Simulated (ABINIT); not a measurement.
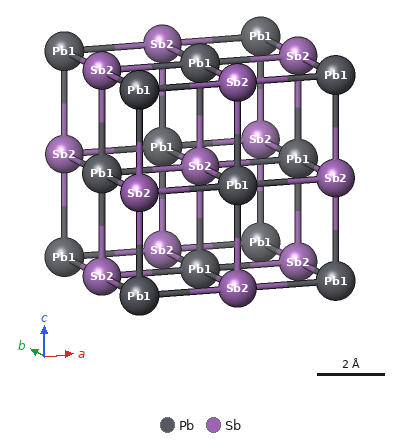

Figure 1. The input geometry (ball-and-stick view of the cell 4 times as large as that of the calculation, set on its symmetry axes, seen slightly off an axis; atoms are numbered from 1 in the order of the input). An atom can appear more than once, as a periodic image. Near neighbours in the periodic cell (some may lie outside the picture): Pb has 6 Sb at 3.16 Å; Sb has 6 Pb at 3.16 Å.

# Run report: SbPb, optical-spectrum calculation (part 1 of 2)

SbPb (Fm-3m, 2 atoms in the cell), computed with Kohn-Sham DFT of a periodic cell, LDA, HGH LDA, no spin polarisation (ABINIT 10.8.3).

The structure derives from a Materials Project entry.

### Input
```
# Datasets
ndtset 3

# Pseudopotentials
pp_dirpath "./"
pseudos "Pb.hgh, Sb.hgh"

# Structure
acell 3*1.0 Angstrom
rprim
     0.0000000000     3.1612433100     3.1612433100
     3.1612433100     0.0000000000     3.1612433100
     3.1612433100     3.1612433100     0.0000000000
ntypat 2
znucl 82 51
natom 2
typat 1 2
xred
            0.0            0.0            0.0
            1/2            1/2            1/2

# Plane-wave basis
ecut 435.382180 eV

# k points
ngkpt 6 6 6
nshiftk 4
shiftk
     0.5000000000     0.5000000000     0.5000000000
     0.5000000000     0.0000000000     0.0000000000
     0.0000000000     0.5000000000     0.0000000000
     0.0000000000     0.0000000000     0.5000000000
istwfk *1

# Exchange and correlation
ixc 7

# Bands and occupations
occopt 3
tsmear 0.05 eV

# SCF cycle
nstep 80

# Output
iomode 3
prteig 0
prtebands 0

# Dataset 1: ground state
nband1 9
tolvrs1 1.0e-12
prtden1 1
prtwf1 0
kptopt1 1

# Dataset 2: empty bands at fixed density
iscf2 -3
getden2 1
nband2 16
nbdbuf2 4
tolwfr2 1.0e-12
nstep2 120
prtden2 0
kptopt2 1

# Dataset 3: wave functions and velocity matrix elements in the full zone
optdriver3 8
wfk_task3 "wfk_optics_fullbz"
getwfk3 2
nband3 12
kptopt3 1
prtevk3 1
inclvkb3 2
```

### File optic.abi
```
&FILES
 ddkfile_1 = 'runo_DS3_1_EVK.nc',
 ddkfile_2 = 'runo_DS3_2_EVK.nc',
 ddkfile_3 = 'runo_DS3_3_EVK.nc',
 wfkfile = 'runo_DS3_WFK.nc'
/
&PARAMETERS
 broadening = 0.005512,
 domega = 0.002,
 maxomega = 0.8,
 scissor = 0.000000,
 tolerance = 0.002
/
&COMPUTATIONS
 num_lin_comp = 1,
 lin_comp = 11,
 num_nonlin_comp = 0
/
```

Launch command:
```bash
abinit run.abi > log 2>&1
optic optic.abi > optic.log 2>&1
```

### The program's output
```
.Version 10.8.3 of ABINIT
 DATASET    1 : space group Fm -3 m (#225); Bravais cF (face-center cubic)
================================================================================
 Values of the parameters that define the memory need for DATASET  1.
     intxc =       0    ionmov =       0      iscf =       7    lmnmax =       6
     lnmax =       6     mgfft =      32  mpssoang =       3    mqgrid =    3001
     natom =       2  nloc_mem =       1    nspden =       1   nspinor =       1
    nsppol =       1      nsym =      48    n1xccc =       0    ntypat =       2
    occopt =       3   xclevel =       1
       mpw =        1323          nfft =       32768          nkpt =          28
================================================================================
================================================================================

 DATASET    2 : space group Fm -3 m (#225); Bravais cF (face-center cubic)
================================================================================
 Values of the parameters that define the memory need for DATASET  2.
     intxc =       0    ionmov =       0      iscf =      -3    lmnmax =       6
     lnmax =       6     mgfft =      32  mpssoang =       3    mqgrid =    3001
     natom =       2  nloc_mem =       1    nspden =       1   nspinor =       1
    nsppol =       1      nsym =      48    n1xccc =       0    ntypat =       2
    occopt =       3   xclevel =       1
       mpw =        1323          nfft =       32768          nkpt =          28
================================================================================
================================================================================

 DATASET    3 : space group Fm -3 m (#225); Bravais cF (face-center cubic)
================================================================================
 Values of the parameters that define the memory need for DATASET  3.
     intxc =       0    ionmov =       0      iscf =       7    lmnmax =       6
     lnmax =       6     mgfft =      32  mpssoang =       3    mqgrid =    3001
     natom =       2  nloc_mem =       1    nspden =       1   nspinor =       1
    nsppol =       1      nsym =      48    n1xccc =       0    ntypat =       2
    occopt =       3   xclevel =       1
       mpw =        1323          nfft =       32768          nkpt =          28
================================================================================
================================================================================

--------------------------------------------------------------------------------
------------- Echo of variables that govern the present computation ------------
--------------------------------------------------------------------------------
 -outvars: echo values of preprocessed input variables --------
            acell      1.8897261259E+00  1.8897261259E+00  1.8897261259E+00 Bohr
              amu      2.07200000E+02  1.21753000E+02
             ecut      1.60000000E+01 Hartree
           getden1          0
           getden2          1
           getden3          0
           getwfk1          0
           getwfk2          0
           getwfk3          2
             iscf1          7
             iscf2         -3
             iscf3          7
              ixc           7
           jdtset        1    2    3
         kptrlatt        6   -6    6     -6    6    6     -6   -6    6
          kptrlen      7.16866089E+01
            natom           2
            nband1          9
            nband2         16
            nband3         12
           nbdbuf1          0
           nbdbuf2          4
           nbdbuf3          0
           ndtset           3
            ngfft          32      32      32
             nkpt          28
            nstep1         80
            nstep2        120
            nstep3         80
             nsym          48
           ntypat           2
           occopt           3
        optdriver1          0
        optdriver2          0
        optdriver3          8
           prtden1          1
           prtden2          0
           prtden3          1
        prtebands           0
           prteig           0
           prtevk1          0
           prtevk2          0
           prtevk3          1
            prtwf1          0
            prtwf2          1
            prtwf3          1
            rprim      0.0000000000E+00  3.1612433100E+00  3.1612433100E+00
                       3.1612433100E+00  0.0000000000E+00  3.1612433100E+00
                       3.1612433100E+00  3.1612433100E+00  0.0000000000E+00
           shiftk      5.00000000E-01  5.00000000E-01  5.00000000E-01
          spgroup         225
           tolvrs1     1.00000000E-12
           tolvrs2     0.00000000E+00
           tolvrs3     0.00000000E+00
           tolwfr1     0.00000000E+00
           tolwfr2     1.00000000E-12
           tolwfr3     0.00000000E+00
           tsmear      1.83746611E-03 Hartree
            typat      1  2
         wfk_task1          0
         wfk_task2          0
         wfk_task3          7
           xangst      0.0000000000E+00  0.0000000000E+00  0.0000000000E+00
                       3.1612433100E+00  3.1612433100E+00  3.1612433100E+00
            xcart      0.0000000000E+00  0.0000000000E+00  0.0000000000E+00
                       5.9738840733E+00  5.9738840733E+00  5.9738840733E+00
             xred      0.0000000000E+00  0.0000000000E+00  0.0000000000E+00
                       5.0000000000E-01  5.0000000000E-01  5.0000000000E-01
            znucl       82.00000   51.00000

================================================================================

 chkinp: Checking input parameters for consistency, jdtset=   1.

 chkinp: Checking input parameters for consistency, jdtset=   2.

 chkinp: Checking input parameters for consistency, jdtset=   3.

================================================================================
== DATASET  1 ==================================================================

--- !DatasetInfo
iteration_state: {dtset: 1, }
dimensions: {natom: 2, nkpt: 28, mband: 9, nsppol: 1, nspinor: 1, nspden: 1, mpw: 1323, }
cutoff_energies: {ecut:  16.0, pawecutdg:  -1.0, }
electrons: {nelect:   9.00000000E+00, charge:   0.00000000E+00, occopt:   3.00000000E+00, tsmear:   1.83746611E-03, }
meta: {optdriver: 0, ionmov: 0, optcell: 0, iscf: 7, paral_kgb: 0, }
...

 Exchange-correlation functional for the present dataset will be:
  LDA: Perdew-Wang 92 LSD fit to Ceperley-Alder data - ixc=7
  J.P.Perdew and Y.Wang, PRB 45, 13244 (1992)

 Real(R)+Recip(G) space primitive vectors, cartesian coordinates (Bohr,Bohr^-1):
 R(1)=  0.0000000  5.9738841  5.9738841  G(1)= -0.0836976  0.0836976  0.0836976
 R(2)=  5.9738841  0.0000000  5.9738841  G(2)=  0.0836976 -0.0836976  0.0836976
 R(3)=  5.9738841  5.9738841  0.0000000  G(3)=  0.0836976  0.0836976 -0.0836976
 Unit cell volume ucvol=  4.2638348E+02 bohr^3
 Angles (23,13,12)=  6.00000000E+01  6.00000000E+01  6.00000000E+01 degrees

 getcut: wavevector=  0.0000  0.0000  0.0000  ngfft=  32  32  32
         ecut(hartree)=     16.000   => boxcut(ratio)=   2.10355

--- Pseudopotential description ------------------------------------------------
- pspini: atom type   1  psp file is ./Pb.hgh
  82.00000   4.00000     10605                znucl, zion, pspdat
    3    1    2    0      2001   0.00000      pspcod,pspxc,lmax,lloc,mmax,r2well

 pspatm : COMMENT -
  the projectors are not normalized,
  so that the KB energies are not consistent with
  definition in PRB44, 8503 (1991).
  However, this does not influence the results obtained hereafter.

- pspini: atom type   2  psp file is ./Sb.hgh
  51.00000   5.00000     10605                znucl, zion, pspdat
    3    1    2    0      2001   0.00000      pspcod,pspxc,lmax,lloc,mmax,r2well

 pspatm : COMMENT -
  the projectors are not normalized,
  so that the KB energies are not consistent with
  definition in PRB44, 8503 (1991).
  However, this does not influence the results obtained hereafter.

   4.04281800E+02                                ecore*ucvol(ha*bohr**3)
--------------------------------------------------------------------------------

================================================================================

--- !BeginCycle
iteration_state: {dtset: 1, }
solver: {iscf: 7, nstep: 80, nline: 4, wfoptalg: 0, }
tolerances: {tolvrs: 1.00E-12, }
...

     iter   Etot(hartree)      deltaE(h)  residm     vres2
 ETOT  1  -9.2539969648843    -9.254E+00 1.602E-02 9.404E+00
 ETOT  2  -9.2601394363392    -6.142E-03 9.452E-04 2.321E-01
 ETOT  3  -9.2601910150540    -5.158E-05 1.802E-04 3.915E-03
 ETOT  4  -9.2601919412655    -9.262E-07 2.658E-04 8.985E-05
 ETOT  5  -9.2601919512349    -9.969E-09 2.623E-05 3.090E-06
 ETOT  6  -9.2601919517209    -4.860E-10 1.102E-05 3.470E-08
 ETOT  7  -9.2601919517285    -7.644E-12 3.578E-06 3.039E-10
 ETOT  8  -9.2601919517286    -8.349E-14 1.521E-06 7.669E-13

 At SCF step    8       vres2   =  7.67E-13 < tolvrs=  1.00E-12 =>converged.

 Cartesian components of stress tensor (hartree/bohr^3)
  sigma(1 1)=  1.23546679E-04  sigma(3 2)=  0.00000000E+00
  sigma(2 2)=  1.23546679E-04  sigma(3 1)=  0.00000000E+00
  sigma(3 3)=  1.23546679E-04  sigma(2 1)=  0.00000000E+00
```

The ABINIT run behind this (2 atoms in its input) took 33 s (wall time) on one thread of AMD EPYC 7R43 (Zen 3). The host was shared, so the time is rough.
